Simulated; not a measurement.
# Cd on the Li site in LiNbF₆: how the atoms around it move

Cd on the Li site in LiNbF₆, a crystal with space group R3̄: neutral, in a supercell of 64 atoms whose total spin moment was set to 1 μB. The atoms were relaxed with PBEsol.

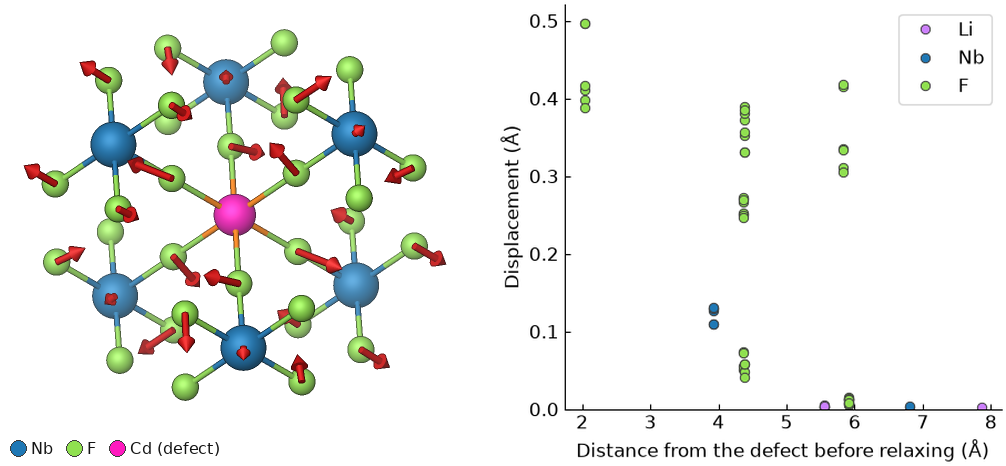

Left: the surroundings of the defect before relaxing, with arrows 3 times as long as the displacements. Right: how far each other atom moves.

The nearest neighbours of the Cd atom are six F. Their distance from it grows from 2.03 to 2.19 Å on average. Most of their motion is sideways. The largest displacement of another atom is 0.50 Å; beyond 5.6 Å, half the shortest distance between a defect and its periodic image, no atom moves by more than 0.42 Å.

Measured cost: 5.1 min on 4 threads of Intel Xeon 6975P-C (Granite Rapids), shared host (relaxation of atoms, PBEsol, spin-polarised, Li7Nb8CdF48, 64 atoms, k-mesh 1×1×1, cutoff 420 eV).
